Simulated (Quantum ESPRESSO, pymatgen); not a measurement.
**Ba2CoWO6: is the PBEsol cell converged?**

The experiment: a structure determination of Ba2CoWO6 (Journal of Applied Physics 38 1459 1967; from the Crystallography Open Database) gives coordinates of symmetry Fm-3m and, in the standard setting, a = 8.1030 Å; the temperature isn't stated. Of 1 other database entry left by a screen for date, conditions and known doubts (one for each paper, copies merged, outliers from papers on other subjects dropped), 1 agrees within 0.3 % on the edges; its volume differs by +0.2 %. The runs start from another database entry of the same phase, one of these (a = 8.1080 Å). The calculations give a static lattice, without the thermal and zero-point expansion that the measured cell holds, so a cell somewhat smaller than measured can be the better one. Measured, Ba2CoWO6 is antiferromagnetic below 14 K (arxiv:2408.08680), and the spin runs start from parallel moments. Before PBEsol is judged against this, how far do numerical settings move its result?

Program: Quantum ESPRESSO 7.5. Level of theory: plane-wave DFT, scalar-relativistic, without spin-orbit coupling; levels PBEsol, program as each step says. Results are calculated unless marked as measured.

### Step 1. Starting point

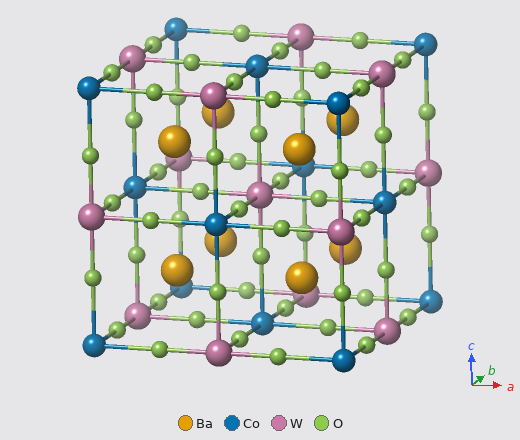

The starting structure, seen slightly off an axis (barium orange, cobalt blue, tungsten pink, oxygen green). This picture shows the conventional cell, with its axes. Some periodic images of atoms are drawn too.

### Step 2. PBEsol, the base run (Quantum ESPRESSO, GBRV 1.5 ultrasoft)

PBEsol is the base level; it sets the cell against which the other runs are read. The cutoff is 544 eV.

Input file pw.in:

```
&control
  calculation = 'vc-relax'
  pseudo_dir = './'
  outdir = './tmp'
  disk_io = 'none'
  tstress = .true.
  tprnfor = .true.
  forc_conv_thr = 3.89e-04
  etot_conv_thr = 1.0e-4
  nstep = 60
/
&system
  ibrav = 0
  nat = 10
  ntyp = 4
  ecutwfc = 40
  ecutrho = 240
  occupations = 'smearing'
  smearing = 'fd'
  degauss = 0.00367
  nspin = 2
  starting_magnetization(2) = 0.40
/
&electrons
  conv_thr = 5.0e-08
  mixing_beta = 0.4
  electron_maxstep = 120
/
&ions
/
&cell
  press_conv_thr = 0.15
/
ATOMIC_SPECIES
  Ba 137.327 ba_pbesol_v1.uspp.F.UPF
  Co 58.933 co_pbesol_v1.2.uspp.F.UPF
  W 183.840 w_pbesol_v1.2.uspp.F.UPF
  O 15.999 o_pbesol_v1.2.uspp.F.UPF
CELL_PARAMETERS angstrom
  0.00000000 4.05399500 4.05399500
  4.05399500 0.00000000 4.05399500
  4.05399500 4.05399500 0.00000000
ATOMIC_POSITIONS crystal
  Ba 0.25000000 0.25000000 0.25000000
  Ba 0.75000000 0.75000000 0.75000000
  Co 0.00000000 0.00000000 0.00000000
  W 0.50000000 0.50000000 0.50000000
  O 0.73750000 0.26250000 0.26250000
  O 0.26250000 0.73750000 0.26250000
  O 0.26250000 0.73750000 0.73750000
  O 0.73750000 0.26250000 0.73750000
  O 0.26250000 0.26250000 0.73750000
  O 0.73750000 0.73750000 0.26250000
K_POINTS automatic
  6 6 6 0 0 0
```

Launch:

```sh
OMP_NUM_THREADS=1 mpirun -n 4 pw.x -nk 4 -in pw.in > pw.x.log
```

The program printed:

```text
Program PWSCF v.7.5 starts

     This program is part of the open-source Quantum ESPRESSO suite
     for quantum simulation of materials; please cite
         "P. Giannozzi et al., J. Phys.:Condens. Matter 21 395502 (2009);
         "P. Giannozzi et al., J. Phys.:Condens. Matter 29 465901 (2017);
         "P. Giannozzi et al., J. Chem. Phys. 152 154105 (2020);
          URL
     in publications or presentations arising from this work. More details at

     Parallel version (MPI & OpenMP), running on       4 processor cores
     Number of MPI processes:                 4
     Threads/MPI process:                     1

     MPI processes distributed on     1 nodes
     38399 MiB available memory on the printing compute node when the environment starts

     Current dimensions of program PWSCF are:
     Max number of different atomic species (ntypx) = 10
     Max number of k-points (npk) =  40000
     Max angular momentum in pseudopotentials (lmaxx) =  4
     Message from routine setup:
     using ibrav=0 with symmetry is DISCOURAGED, use correct ibrav instead

     K-points division:     npool     =       4
     Subspace diagonalization in iterative solution of the eigenvalue problem:
     a serial algorithm will be used

     G-vector sticks info
     --------------------
     sticks:   dense  smooth     PW     G-vecs:    dense   smooth      PW
     Sum        1945    1285    379                56737    30731    4909

     Using Slab Decomposition

     bravais-lattice index     =            0
     lattice parameter (alat)  =      10.8342  a.u.
     unit-cell volume          =     899.2413 (a.u.)^3
     number of atoms/cell      =           10
     number of atomic types    =            4
     number of electrons       =        87.00
     number of Kohn-Sham states=           53
     kinetic-energy cutoff     =      40.0000  Ry
     charge density cutoff     =     240.0000  Ry
     scf convergence threshold =      5.0E-08
     mixing beta               =       0.4000
     number of iterations used =            8  plain     mixing
     energy convergence thresh.=      1.0E-04
     force convergence thresh. =      3.9E-04
     press convergence thresh. =      1.5E-01
     Exchange-correlation= SLA  PW   PSX  PSC
                           (   1   4  10   8   0   0   0)
     nstep                     =           60

     celldm(1)=  10.834206  celldm(2)=   0.000000  celldm(3)=   0.000000
     celldm(4)=   0.000000  celldm(5)=   0.000000  celldm(6)=   0.000000

     crystal axes: (cart. coord. in units of alat)
               a(1) = (   0.000000   0.707107   0.707107 )
               a(2) = (   0.707107   0.000000   0.707107 )
               a(3) = (   0.707107   0.707107   0.000000 )

     reciprocal axes: (cart. coord. in units 2 pi/alat)
               b(1) = ( -0.707107  0.707107  0.707107 )
               b(2) = (  0.707107 -0.707107  0.707107 )
               b(3) = (  0.707107  0.707107 -0.707107 )

     PseudoPot. # 1 for Ba read from file:
     ./ba_pbesol_v1.uspp.F.UPF
     Pseudo is Ultrasoft + core correction, Zval = 10.0
     Generated by new atomic code, or converted to UPF format
     Using radial grid of  907 points,  7 beta functions with:
                l(1) =   0
                l(2) =   0
                l(3) =   1
                l(4) =   1
                l(5) =   2
                l(6) =   2
                l(7) =   3
     Q(r) pseudized with  6 coefficients,  rinner =    1.700   1.700   1.700
                                                       1.700   1.700   1.700
                                                       1.700

     PseudoPot. # 2 for Co read from file:
     ./co_pbesol_v1.2.uspp.F.UPF
     Pseudo is Ultrasoft + core correction, Zval = 17.0
     Generated by new atomic code, or converted to UPF format
     Using radial grid of  863 points,  6 beta functions with:
                l(1) =   0
                l(2) =   0
                l(3) =   1
[...]
Q(r) pseudized with  8 coefficients,  rinner =    1.200   1.200   1.200
                                                       1.200   1.200

     PseudoPot. # 3 for W  read from file:
     ./w_pbesol_v1.2.uspp.F.UPF
     Pseudo is Ultrasoft + core correction, Zval = 14.0
     Generated by new atomic code, or converted to UPF format
     Using radial grid of  923 points,  8 beta functions with:
[...]
Q(r) pseudized with  6 coefficients,  rinner =    1.350   1.350   1.350
                                                       1.350   1.350   1.350
                                                       1.350

     PseudoPot. # 4 for O  read from file:
     ./o_pbesol_v1.2.uspp.F.UPF
     Pseudo is Ultrasoft + core correction, Zval =  6.0
     Generated by new atomic code, or converted to UPF format
     Using radial grid of  737 points,  5 beta functions with:
[...]
Q(r) pseudized with  8 coefficients,  rinner =    0.900   0.900   0.900
                                                       0.900   0.900

     atomic species   valence    mass     pseudopotential
     Ba               10.00   137.32700     Ba( 1.00)
     Co               17.00    58.93300     Co( 1.00)
[...]
site n.     atom                  positions (alat units)
         1        Ba     tau(   1) = (   0.3501986   0.3501986   0.3501986  )
         2        Ba     tau(   2) = (   1.0505959   1.0505959   1.0505959  )
         3        Co     tau(   3) = (  -0.0000000   0.0000000   0.0000000  )
         4        W      tau(   4) = (   0.7003973   0.7003973   0.7003973  )
         5        O      tau(   5) = (   0.3622353   0.7003973   0.7003973  )
         6        O      tau(   6) = (   0.7003973   0.3622353   0.7003973  )
         7        O      tau(   7) = (   1.0385592   0.7003973   0.7003973  )
         8        O      tau(   8) = (   0.7003973   1.0385592   0.7003973  )
         9        O      tau(   9) = (   0.7003973   0.7003973   0.3622353  )
        10        O      tau(  10) = (   0.7003973   0.7003973   1.0385592  )

     number of k points=    16  Fermi-Dirac smearing, width (Ry)=  0.0037
     [... k-point list left out ...]

     Dense  grid:    55009 G-vectors     FFT dimensions: (  54,  54,  54)

     Smooth grid:    29939 G-vectors     FFT dimensions: (  45,  45,  45)

     Estimated max dynamical RAM per process >     209.84 MB

     Estimated total dynamical RAM >     758.78 MB

     Check: negative core charge=   -0.000006
     Generating pointlists ...

     Initial potential from superposition of free atoms

     starting charge      85.8720, renormalised to      87.0000

[...]
Starting wfcs are   76 randomized atomic wfcs

[...]
per-process dynamical memory:   125.5 Mb

     Self-consistent Calculation

[...]
c_bands:  1 eigenvalues not converged
[...]
total energy              =    -791.87916661 Ry
[...]
iteration # 10     ecut=    40.00 Ry     beta= 0.40
     Davidson diagonalization with overlap
     ethr =  1.34E-09,  avg # of iterations =  3.1

[...]
total cpu time spent up to now is      227.2 secs

     total energy              =    -791.87916692 Ry
     estimated scf accuracy    <       0.00000008 Ry

     total magnetization       =     3.00 Bohr mag/cell
     absolute magnetization    =     3.26 Bohr mag/cell

     iteration # 11     ecut=    40.00 Ry     beta= 0.40
     Davidson diagonalization with overlap
     ethr =  9.22E-11,  avg # of iterations =  3.4

[...]
total cpu time spent up to now is      231.4 secs

     total energy              =    -791.87916696 Ry
     estimated scf accuracy    <       0.00000006 Ry

     total magnetization       =     3.00 Bohr mag/cell
     absolute magnetization    =     3.26 Bohr mag/cell

     iteration # 12     ecut=    40.00 Ry     beta= 0.40
     Davidson diagonalization with overlap
     ethr =  6.61E-11,  avg # of iterations =  2.2

     negative rho (up, down):  1.193E-01 1.193E-01

     total cpu time spent up to now is      235.1 secs

     total energy              =    -791.87916697 Ry
     estimated scf accuracy    <          4.6E-09 Ry

     total magnetization       =     3.00 Bohr mag/cell
     absolute magnetization    =     3.26 Bohr mag/cell

     iteration # 13     ecut=    40.00 Ry     beta= 0.40
     Davidson diagonalization with overlap
     ethr =  5.29E-12,  avg # of iterations =  3.3

     negative rho (up, down):  1.193E-01 1.193E-01

     total cpu time spent up to now is      239.1 secs

     total energy              =    -791.87916697 Ry
     estimated scf accuracy    <          6.7E-10 Ry

     total magnetization       =     3.00 Bohr mag/cell
     absolute magnetization    =     3.26 Bohr mag/cell

     iteration # 14     ecut=    40.00 Ry     beta= 0.40
     Davidson diagonalization with overlap
     ethr =  7.68E-13,  avg # of iterations =  3.5

     negative rho (up, down):  1.193E-01 1.193E-01

     Magnetic moment per site  (integrated on atomic sphere of radius R)
[...]
atom   6 (R=0.139)  charge=  5.3123  magn=  0.0729
     atom   7 (R=0.139)  charge=  5.3123  magn=  0.0729
     atom   8 (R=0.139)  charge=  5.3123  magn=  0.0729
     atom   9 (R=0.139)  charge=  5.3123  magn=  0.0729
     atom  10 (R=0.139)  charge=  5.3123  magn=  0.0729

     total cpu time spent up to now is      243.3 secs

     End of self-consistent calculation
     [... eigenvalues left out ...]
     the Fermi energy is    12.6441 ev

!    total energy              =    -791.87916697 Ry
     estimated scf accuracy    <          7.6E-11 Ry
     smearing contrib. (-TS)   =      -0.00303285 Ry
     internal energy E=F+TS    =    -791.87613412 Ry

     The total energy is F=E-TS. E is the sum of the following terms:
     one-electron contribution =    -335.08754446 Ry
     hartree contribution      =     220.11492927 Ry
     xc contribution           =    -172.17981683 Ry
     ewald contribution        =    -504.72370210 Ry

     total magnetization       =     3.00 Bohr mag/cell
     absolute magnetization    =     3.26 Bohr mag/cell

     convergence has been achieved in  14 iterations

     negative rho (up, down):  1.193E-01 1.193E-01

     Forces acting on atoms (cartesian axes, Ry/au):

[...]
atom    6 type  4   force =     0.00000000   -0.00007580   -0.00000000
     atom    7 type  4   force =     0.00007580   -0.00000000    0.00000000
     atom    8 type  4   force =    -0.00000000    0.00007580    0.00000000
     atom    9 type  4   force =    -0.00000000    0.00000000   -0.00007580
     atom   10 type  4   force =     0.00000000   -0.00000000    0.00007580

     Total force =     0.000186     Total SCF correction =     0.000007

     Computing stress (Cartesian axis) and pressure

     negative rho (up, down):  1.193E-01 1.193E-01
          total   stress  (Ry/bohr**3)                   (kbar)     P=       -0.57
  -0.00000386  -0.00000000   0.00000000           -0.57       -0.00        0.00
  -0.00000000  -0.00000386   0.00000000           -0.00       -0.57        0.00
   0.00000000   0.00000000  -0.00000386            0.00        0.00       -0.57

     Message from routine punch:
     Nothing written, as per user request (disk_io='none')

     [... timings left out ...]
=------------------------------------------------------------------------------=
   JOB DONE.
=------------------------------------------------------------------------------=
```

Run time: 4.1 min. Hardware: 4 MPI ranks of Arm Neoverse V2, shared host; peak memory 1 GiB.

Step by step:

```tsv
step	energy less that of the first step (eV)	largest force (eV/Å)	volume (Å³)
1	0.0000	0.7083	133.25
2	-0.0616	0.3452	131.88
3	-0.0919	0.0142	129.24
4	-0.0921	0.0026	129.52
5	-0.0921	0.0001	129.50
6	-0.0794	0.0019	129.50
```

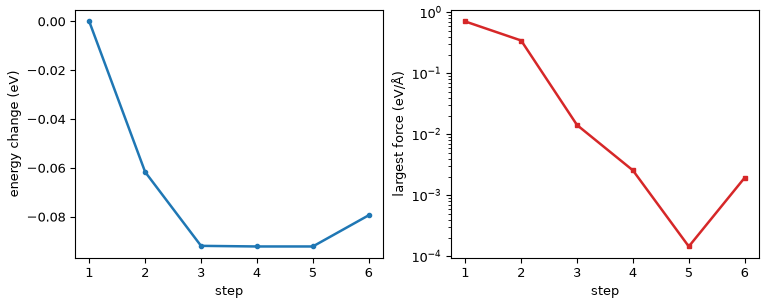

Energy and largest force along the relaxation.

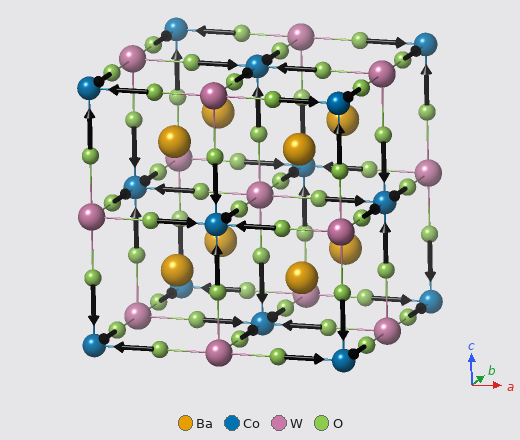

Displacements in the relaxation, exaggerated, measured against the changing cell; the longest in the cell stands for 0.03 Å. Some periodic images of atoms are drawn too.

```tsv
conventional cell, symmetrised	before	after	change
a (Å)	8.108	8.031	-0.9 %
b (Å)	8.108	8.031	-0.9 %
c (Å)	8.108	8.031	-0.9 %
volume (Å³/atom)	13.33	12.95	-2.8 %
```

The atoms that moved most (Å, as changes of fractional coordinates times the final cell):

```tsv
atom	dx	dy	dz	length
O6	0.000	-0.031	0.000	0.031
O5	-0.031	0.000	0.000	0.031
O9	0.000	0.000	-0.031	0.031
O8	0.000	0.031	0.000	0.031
O10	0.000	0.000	0.031	0.031
O7	0.031	0.000	0.000	0.031
```

Final coordinates:

```cif
data_structure
_symmetry_space_group_name_H-M 'P 1'
_symmetry_Int_Tables_number 1
_cell_length_a 5.6788
_cell_length_b 5.6788
_cell_length_c 5.6788
_cell_angle_alpha 60.000
_cell_angle_beta 60.000
_cell_angle_gamma 60.000
_cell_volume 129.50
loop_
_atom_site_label
_atom_site_type_symbol
_atom_site_fract_x
_atom_site_fract_y
_atom_site_fract_z
_atom_site_occupancy
Ba1 Ba 0.25000 0.25000 0.25000 1
Ba2 Ba 0.75000 0.75000 0.75000 1
Co3 Co 0.00000 0.00000 0.00000 1
W4 W 0.50000 0.50000 0.50000 1
O5 O 0.74141 0.25859 0.25859 1
O6 O 0.25859 0.74141 0.25859 1
O7 O 0.25859 0.74141 0.74141 1
O8 O 0.74141 0.25859 0.74141 1
O9 O 0.25859 0.25859 0.74141 1
O10 O 0.74141 0.74141 0.25859 1
```

Quantum ESPRESSO ends a cell relaxation with one calculation on a basis chosen anew, whose energy isn't comparable with those of the walk. The program keeps the symmetry of the start, so no distortion to lower symmetry was tested.

Conventional cell: a = 8.0311 Å (-0.89 %); volume 12.950 Å³ an atom; total moment 3.00 μB a primitive cell.

PBEsol: volume error -2.6 %. Part of it may come from the ferromagnetic order that the start imposes.

### Step 3. PBEsol, cutoff 735 eV

This run takes the base input with another plane-wave cutoff, for wavefunctions and density alike. Stress converges more slowly with the basis than energy does, so cells feel a low cutoff first.

pw.in, as its differences from that of step 2:

```diff
@@ -15,4 +15,4 @@
   ntyp = 4
-  ecutwfc = 40
-  ecutrho = 240
+  ecutwfc = 54
+  ecutrho = 324
   occupations = 'smearing'
```

The program printed:

```text
[banner, memory and clock lines left out]
Program PWSCF v.7.5 starts

          URL

     Message from routine setup:
     using ibrav=0 with symmetry is DISCOURAGED, use correct ibrav instead

     G-vector sticks info

     bravais-lattice index     =            0
     lattice parameter (alat)  =      10.8342  a.u.
     unit-cell volume          =     899.2413 (a.u.)^3
     number of atoms/cell      =           10
[...]
Computing stress (Cartesian axis) and pressure

     negative rho (up, down):  1.205E-01 1.205E-01
          total   stress  (Ry/bohr**3)                   (kbar)     P=       -0.25
[...]
-0.00000000  -0.00000172   0.00000000           -0.00       -0.25        0.00
   0.00000000   0.00000000  -0.00000172            0.00        0.00       -0.25

     Message from routine punch:
     Nothing written, as per user request (disk_io='none')

     [... timings left out ...]
[key lines of the parts left out:]
!    total energy              =    -791.89013020 Ry
total magnetization       =     3.00 Bohr mag/cell
the Fermi energy is    12.6042 ev
convergence has been achieved in  14 iterations
```

Run time: 7.4 min. Hardware: 4 MPI ranks; peak memory 1.5 GiB.

Conventional cell: a = 8.0364 Å (-0.82 %); volume 12.975 Å³ an atom; total moment 3.00 μB a primitive cell.

PBEsol, cutoff 735 eV: volume error -2.4 %, against -2.6 % for PBEsol; the edges move by 0.07 % at most.

### Step 4. PBEsol, k-mesh 4×4×4

This run takes the base input with another k-mesh, to see whether the cell has converged in Brillouin-zone sampling.

pw.in, as its differences from that of step 3:

```diff
@@ -15,4 +15,4 @@
   ntyp = 4
-  ecutwfc = 54
-  ecutrho = 324
+  ecutwfc = 40
+  ecutrho = 240
   occupations = 'smearing'
@@ -54,2 +54,2 @@
 K_POINTS automatic
-  6 6 6 0 0 0
+  4 4 4 0 0 0
```

The program printed:

```text
[banner, memory and clock lines left out]
Program PWSCF v.7.5 starts

          URL

     Message from routine setup:
     using ibrav=0 with symmetry is DISCOURAGED, use correct ibrav instead

     G-vector sticks info

     bravais-lattice index     =            0
     lattice parameter (alat)  =      10.8342  a.u.
     unit-cell volume          =     899.2413 (a.u.)^3
     number of atoms/cell      =           10
[...]
Computing stress (Cartesian axis) and pressure

     negative rho (up, down):  1.193E-01 1.193E-01
          total   stress  (Ry/bohr**3)                   (kbar)     P=       -0.61
[...]
-0.00000000  -0.00000414  -0.00000000           -0.00       -0.61       -0.00
  -0.00000000  -0.00000000  -0.00000414           -0.00       -0.00       -0.61

     Message from routine punch:
     Nothing written, as per user request (disk_io='none')

     [... timings left out ...]
[key lines of the parts left out:]
!    total energy              =    -791.87928854 Ry
total magnetization       =     3.00 Bohr mag/cell
the Fermi energy is    12.6398 ev
convergence has been achieved in  14 iterations
```

The job ended after 2.7 min (4 MPI ranks; peak memory 0.95 GiB; 11 min of CPU time).

Conventional cell: a = 8.0308 Å (-0.89 %); volume 12.948 Å³ an atom; total moment 3.00 μB a primitive cell.

PBEsol, k-mesh 4×4×4: volume error -2.6 %, against -2.6 % for PBEsol; the edges move by 0.00 % at most.

(Part 1 of 2 ends here.)

[Logs are printed without paths, hosts, clocks, repeated set-up lines and the standing remarks that a program may print on its own settings, such as how far it seeks lower states.]

[Hosts, paths, dates, database ids (printed as entryN), source tags and the programs' standing remarks are cut or masked in the printed files.]

[Quantum ESPRESSO's closing line is left out.]
